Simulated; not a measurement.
**H₈InNSi₂: a spread of methods and bases**

Aim: run H₈InNSi₂ under a spread of inputs, and see what each costs and gives.

Computed with an electronic-structure code, Gaussian basis. Level: the settings change from run to run.

## 1. The molecule

An earlier PBE0-D4 in a triple-zeta def2 set relaxation fixed the geometry. In takes a core potential in def2 sets; no spin-orbit term is included.

SMILES `[SiH3][N]([SiH3])[InH2]`, 12 atoms, charge 0, spin multiplicity 1.

Atoms are counted from 1 here; the program's logs count them from 0.

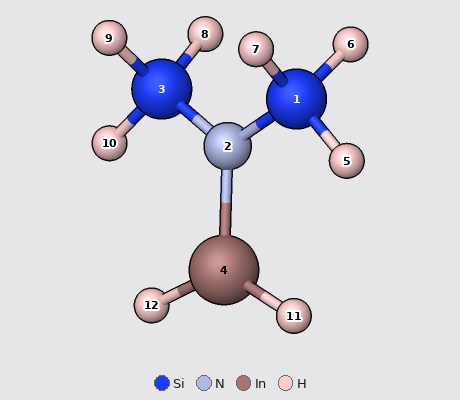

The structure; silicon blue, nitrogen light blue, indium brown, hydrogen pink; atoms are numbered from 1 in the order of the file.

## 2. B2PLYP/def2-mTZVPP

This run has charge +1, multiplicity 2.

Input file in.yaml:

```yaml
crystal:
  periodic: [false, false, false]
  atoms:
    - {symbol: Si, position_ang: [-0.299397, 1.362635, -0.949854]}
    - {symbol: N, position_ang: [-0.023441, -0.071855, -0.028765]}
    - {symbol: Si, position_ang: [0.745113, 0.036531, 1.513926]}
    - {symbol: In, position_ang: [-0.606899, -1.906447, -0.768840]}
    - {symbol: H, position_ang: [-0.989097, 1.008021, -2.220036]}
    - {symbol: H, position_ang: [-1.147917, 2.338043, -0.206620]}
    - {symbol: H, position_ang: [0.977345, 2.057106, -1.284181]}
    - {symbol: H, position_ang: [-0.027226, 0.900321, 2.452661]}
    - {symbol: H, position_ang: [2.114408, 0.617923, 1.408311]}
    - {symbol: H, position_ang: [0.855350, -1.324130, 2.106599]}
    - {symbol: H, position_ang: [-1.355796, -1.812218, -2.300668]}
    - {symbol: H, position_ang: [-0.242453, -3.205910, 0.277476]}
basis:
  gaussian: {orbitals: def2-mTZVPP}
total_charge: 1
magnetization: {spin_polarized: true, initial_magnetization: 1}
hamiltonian: {xc: {name: B2PLYP}}
output: {forces: true}
```

Run with:

```
dft run in.yaml --threads 4 --pin off --events-out ev --progress --plain --max-ram 10444MiB
```

The log of the run, cut to the lines that bear on the results:

```text
Functional definition: B2PLYP
  name "B2PLYP"
  cite "Grimme, J. Chem. Phys. 124, 034108 (2006) doi:10.1063/1.2148954"
  cite "Becke, Phys. Rev. A 38, 3098 (1988) doi:10.1103/PhysRevA.38.3098"
  cite "Lee, Yang & Parr, Phys. Rev. B 37, 785 (1988) doi:10.1103/PhysRevB.37.785"
[...]
1535 factors; integrals over basis functions are off by at most 1.3e-3 eV
[...]
mean field -22521.44574746 eV, -827.6478656351 hartree, gradient 4.1e-6 eV, S^2 0.761011; 4 other end points of the search recorded, 0 dependent functions left out
15 core orbitals not correlated: weight in the atoms' cores, before any rotation towards them, 1.000 or more for the frozen orbitals, at most 0.000 for the correlated occupied ones
reference -22521.44596034 eV, -827.6478734582 hartree; 17, 16 occupied and 122, 123 virtual orbitals, 1535 factors
second order -16.66324817 eV of doubles, -0.00000000 eV of singles
[...]
Total energy: -22525.94503735 eV, -827.8132114886 hartree
Atom 0 at    -0.299397     1.362635    -0.949854 Å, force    -0.772483     2.066047    -2.014902 eV/Å
Atom 1 at    -0.023441    -0.071855    -0.028765 Å, force     0.415001     1.239834     0.491056 eV/Å
Atom 2 at     0.745113     0.036531     1.513926 Å, force     1.227519    -0.466033     2.683755 eV/Å
Atom 3 at    -0.606899    -1.906447    -0.768840 Å, force    -0.905766    -2.841076    -1.144976 eV/Å
Atom 4 at    -0.989097     1.008021    -2.220036 Å, force     0.185009    -0.090718     0.383821 eV/Å
Atom 5 at    -1.147917     2.338043    -0.206620 Å, force     0.163906    -0.365809     0.238971 eV/Å
Atom 6 at     0.977345     2.057106    -1.284181 Å, force     0.033385    -0.352554     0.311015 eV/Å
Atom 7 at    -0.027226     0.900321     2.452661 Å, force    -0.129330     0.005101    -0.448554 eV/Å
Atom 8 at     2.114408     0.617923     1.408311 Å, force    -0.265522     0.024585    -0.388709 eV/Å
Atom 9 at     0.855350    -1.324130     2.106599 Å, force    -0.112038     0.284152    -0.310732 eV/Å
Atom 10 at    -1.355796    -1.812218    -2.300668 Å, force     0.101844     0.220568     0.151536 eV/Å
Atom 11 at    -0.242453    -3.205910     0.277476 Å, force     0.058475     0.275904     0.047720 eV/Å
Dipole moment:     0.176114     0.542787     0.217399 e Å
```

Wall time 12 s (4 threads of Intel Xeon 6975P-C, shared host); peak memory 0.95 GiB.

Largest force 3.194 eV/Å, ⟨S²⟩ 0.761.

## 3. LC-wPBE/def2-TZVPP

This run has atoms shaken by 0.15 Å, the search for lower states set to light.

Input file in.yaml:

```yaml
crystal:
  periodic: [false, false, false]
  atoms:
    - {symbol: Si, position_ang: [-0.470288, 1.095146, -1.148516]}
    - {symbol: N, position_ang: [-0.128665, 0.106780, 0.057580]}
    - {symbol: Si, position_ang: [1.077303, 0.014458, 1.472370]}
    - {symbol: In, position_ang: [-0.491384, -1.951682, -0.553888]}
    - {symbol: H, position_ang: [-1.042751, 1.312982, -2.508586]}
    - {symbol: H, position_ang: [-1.062627, 2.122905, 0.069324]}
    - {symbol: H, position_ang: [0.782981, 2.075889, -1.455795]}
    - {symbol: H, position_ang: [0.125892, 0.869244, 2.742679]}
    - {symbol: H, position_ang: [2.044159, 0.546669, 1.644031]}
    - {symbol: H, position_ang: [0.682929, -1.492230, 1.944017]}
    - {symbol: H, position_ang: [-1.415041, -1.774745, -2.535327]}
    - {symbol: H, position_ang: [-0.137933, -3.130229, 0.413661]}
basis:
  gaussian: {orbitals: def2-TZVPP}
hamiltonian: {xc: {name: LC-wPBE}}
scf: {lower_state_search: light}
output: {forces: true}
```

The command is unchanged.

The log of the run, cut to the lines that bear on the results:

```text
Functional definition: LC-wPBE
  name "LC-wPBE"
  cite "Vydrov & Scuseria, J. Chem. Phys. 125, 234109 (2006) doi:10.1063/1.2409292"
  cite "Heyd & Scuseria, J. Chem. Phys. 120, 7274 (2004) doi:10.1063/1.1668634"
  cite "Ernzerhof & Perdew, J. Chem. Phys. 109, 3313 (1998) doi:10.1063/1.476928"
  cite "Perdew, Burke & Ernzerhof, Phys. Rev. Lett. 77, 3865 (1996) doi:10.1103/PhysRevLett.77.3865"
  parent pbe
[...]
1591 factors; their error is unknown
573 factors; integrals over basis functions are off by at most 3.0e-5 eV
[...]
mean field -22539.12089654 eV, -828.2974153831 hartree, gradient 6.8e-5 eV, S^2 0.000000; 0 other end points of the search recorded, 0 dependent functions left out
[...]
reference -22539.12089655 eV, -828.2974153834 hartree; 32, 32 occupied and 245, 245 virtual orbitals, 1591 factors
Total energy: -22539.12089655 eV, -828.2974153834 hartree
[...]
Atom 2 at     1.077303     0.014458     1.472370 Å, force   -19.555415    -6.904212    -0.313654 eV/Å
Atom 3 at    -0.491384    -1.951682    -0.553888 Å, force    -1.433933     2.947339    -3.163834 eV/Å
Atom 4 at    -1.042751     1.312982    -2.508586 Å, force    -0.578436    -1.330359     0.311100 eV/Å
Atom 5 at    -1.062627     2.122905     0.069324 Å, force    -0.262629    -0.466766    -2.360285 eV/Å
Atom 6 at     0.782981     2.075889    -1.455795 Å, force    -0.792088    -1.306928     0.097709 eV/Å
Atom 7 at     0.125892     0.869244     2.742679 Å, force     1.601769    -1.293039    -1.975504 eV/Å
Atom 8 at     2.044159     0.546669     1.644031 Å, force    14.047010     6.829336     1.325690 eV/Å
Atom 9 at     0.682929    -1.492230     1.944017 Å, force     1.453973     1.690265    -0.485989 eV/Å
Atom 10 at    -1.415041    -1.774745    -2.535327 Å, force     1.158299    -0.245374     2.501990 eV/Å
Atom 11 at    -0.137933    -3.130229     0.413661 Å, force     0.383763    -1.731925     1.125212 eV/Å
Dipole moment:     0.357452    -0.964006    -0.017752 e Å
```

Wall time 2.6 s (4 threads of Intel Xeon 6975P-C, shared host); peak memory 0.65 GiB.

Largest force 20.741 eV/Å, dipole 4.94 D.

## 4. HSE06/def2-TZVP

Set apart from the defaults: unrestricted orbitals, atoms shaken by 0.15 Å, D3(BJ) with three-body dispersion, high accuracy, the search for lower states set to full.

Input file in.yaml:

```yaml
crystal:
  periodic: [false, false, false]
  atoms:
    - {symbol: Si, position_ang: [-0.386608, 1.522669, -0.975510]}
    - {symbol: N, position_ang: [0.080855, -0.187787, -0.085103]}
    - {symbol: Si, position_ang: [0.903087, 0.021296, 1.574527]}
    - {symbol: In, position_ang: [-0.751103, -1.909293, -0.808846]}
    - {symbol: H, position_ang: [-0.810110, 1.031028, -2.262286]}
    - {symbol: H, position_ang: [-1.253848, 2.359631, -0.378795]}
    - {symbol: H, position_ang: [1.172576, 2.094159, -1.446876]}
    - {symbol: H, position_ang: [0.096281, 0.810948, 2.460200]}
    - {symbol: H, position_ang: [2.125580, 0.569296, 1.398406]}
    - {symbol: H, position_ang: [0.920568, -1.422916, 2.289145]}
    - {symbol: H, position_ang: [-1.424610, -1.813360, -2.197751]}
    - {symbol: H, position_ang: [-0.259728, -3.426023, -0.083579]}
basis:
  gaussian: {orbitals: def2-TZVP}
magnetization: {spin_polarized: true, initial_magnetization: 0}
hamiltonian: {xc: {name: HSE06}, dispersion: d3bjatm}
accuracy: high
scf: {lower_state_search: full}
output: {forces: true}
```

Same command.

The log of the run, cut to the lines that bear on the results:

```text
Functional definition: HSE06
  name "HSE06"
  cite "Heyd, Scuseria & Ernzerhof, J. Chem. Phys. 118, 8207 (2003) doi:10.1063/1.1564060"
  cite "Krukau, Vydrov, Izmaylov & Scuseria, J. Chem. Phys. 125, 224106 (2006) doi:10.1063/1.2404663"
  cite "Heyd & Scuseria, J. Chem. Phys. 120, 7274 (2004) doi:10.1063/1.1668634"
  cite "Ernzerhof & Perdew, J. Chem. Phys. 109, 3313 (1998) doi:10.1063/1.476928"
  cite "Perdew, Burke & Ernzerhof, Phys. Rev. Lett. 77, 3865 (1996) doi:10.1103/PhysRevLett.77.3865"
  parent pbe
[...]
  # The whole range is PBE's own exchange, as in plane waves. The composition of these papers is wPBEh.
[...]
4012 factors; integrals over basis functions are off by at most 3.9e-9 eV
143 factors; integrals over basis functions are off by at most 2.0e-9 eV
[...]
Atom 2 at     0.903087     0.021296     1.574527 Å, force    -3.814143    -3.829812    -1.747933 eV/Å
Atom 3 at    -0.751103    -1.909293    -0.808846 Å, force     1.839688    -0.576409     2.469120 eV/Å
Atom 4 at    -0.810110     1.031028    -2.262286 Å, force    -0.747466    -0.083320    -0.692400 eV/Å
Atom 5 at    -1.253848     2.359631    -0.378795 Å, force    -1.979738     2.130317     1.670921 eV/Å
Atom 6 at     1.172576     2.094159    -1.446876 Å, force    -2.333746    -0.282705     1.061956 eV/Å
Atom 7 at     0.096281     0.810948     2.460200 Å, force    -0.515543     0.802244     0.604401 eV/Å
Atom 8 at     2.125580     0.569296     1.398406 Å, force     2.961988     1.236409    -0.283434 eV/Å
Atom 9 at     0.920568    -1.422916     2.289145 Å, force     0.237812     1.434706    -0.818689 eV/Å
Atom 10 at    -1.424610    -1.813360    -2.197751 Å, force    -1.521700     0.327374    -2.620280 eV/Å
Atom 11 at    -0.259728    -3.426023    -0.083579 Å, force    -0.154761     0.414501     0.115656 eV/Å
Dipole moment:    -0.273771     0.150652    -0.014651 e Å
```

It took 14 s on 4 threads of Intel Xeon 6975P-C, shared host; peak memory 1.8 GiB.

Largest force 7.866 eV/Å, dipole 1.50 D, ⟨S²⟩ 0.000.

## 5. BLYP/def2-SVP

Set apart from the defaults: D3(BJ) with three-body dispersion.

Input file in.yaml:

```yaml
crystal:
  periodic: [false, false, false]
  atoms:
    - {symbol: Si, position_ang: [-0.299397, 1.362635, -0.949854]}
    - {symbol: N, position_ang: [-0.023441, -0.071855, -0.028765]}
    - {symbol: Si, position_ang: [0.745113, 0.036531, 1.513926]}
    - {symbol: In, position_ang: [-0.606899, -1.906447, -0.768840]}
    - {symbol: H, position_ang: [-0.989097, 1.008021, -2.220036]}
    - {symbol: H, position_ang: [-1.147917, 2.338043, -0.206620]}
    - {symbol: H, position_ang: [0.977345, 2.057106, -1.284181]}
    - {symbol: H, position_ang: [-0.027226, 0.900321, 2.452661]}
    - {symbol: H, position_ang: [2.114408, 0.617923, 1.408311]}
    - {symbol: H, position_ang: [0.855350, -1.324130, 2.106599]}
    - {symbol: H, position_ang: [-1.355796, -1.812218, -2.300668]}
    - {symbol: H, position_ang: [-0.242453, -3.205910, 0.277476]}
basis:
  gaussian: {orbitals: def2-SVP}
hamiltonian: {xc: {name: BLYP}, dispersion: d3bjatm}
output: {forces: true}
```

Same command.

The log of the run, cut to the lines that bear on the results:

```text
Functional definition: BLYP
  name "BLYP"
  cite "Becke, Phys. Rev. A 38, 3098 (1988) doi:10.1103/PhysRevA.38.3098"
  cite "Lee, Yang & Parr, Phys. Rev. B 37, 785 (1988) doi:10.1103/PhysRevB.37.785"
[...]
1344 factors; their error is unknown
[...]
mean field -22540.79139725 eV, -828.3588051516 hartree, gradient 4.5e-5 eV, S^2 0.000000; 0 other end points of the search recorded, 0 dependent functions left out
[...]
reference -22540.79183943 eV, -828.3588214017 hartree; 32, 32 occupied and 84, 84 virtual orbitals, 1344 factors
Total energy: -22541.48194779 eV, -828.3841824162 hartree
Atom 0 at    -0.299397     1.362635    -0.949854 Å, force    -0.152857     0.634285    -0.472789 eV/Å
Atom 1 at    -0.023441    -0.071855    -0.028765 Å, force    -0.056150    -0.167796    -0.066702 eV/Å
Atom 2 at     0.745113     0.036531     1.513926 Å, force     0.354180    -0.009684     0.723894 eV/Å
Atom 3 at    -0.606899    -1.906447    -0.768840 Å, force    -0.180422    -0.564033    -0.227008 eV/Å
Atom 4 at    -0.989097     1.008021    -2.220036 Å, force    -0.103757    -0.033431    -0.196568 eV/Å
Atom 5 at    -1.147917     2.338043    -0.206620 Å, force    -0.141260     0.169683     0.126959 eV/Å
Atom 6 at     0.977345     2.057106    -1.284181 Å, force     0.215905     0.123558    -0.053898 eV/Å
Atom 7 at    -0.027226     0.900321     2.452661 Å, force    -0.127325     0.150565     0.160533 eV/Å
Atom 8 at     2.114408     0.617923     1.408311 Å, force     0.231924     0.103816    -0.015024 eV/Å
Atom 9 at     0.855350    -1.324130     2.106599 Å, force     0.026130    -0.196575     0.105599 eV/Å
Atom 10 at    -1.355796    -1.812218    -2.300668 Å, force    -0.136504     0.025083    -0.283665 eV/Å
Atom 11 at    -0.242453    -3.205910     0.277476 Å, force     0.070138    -0.235471     0.198669 eV/Å
Dipole moment:    -0.089926    -0.281345    -0.113372 e Å
```

Wall time 0.75 s (4 threads of Intel Xeon 6975P-C, shared host).

Largest force 0.806 eV/Å, dipole 1.52 D.

(Continued in part 2 of 2.)
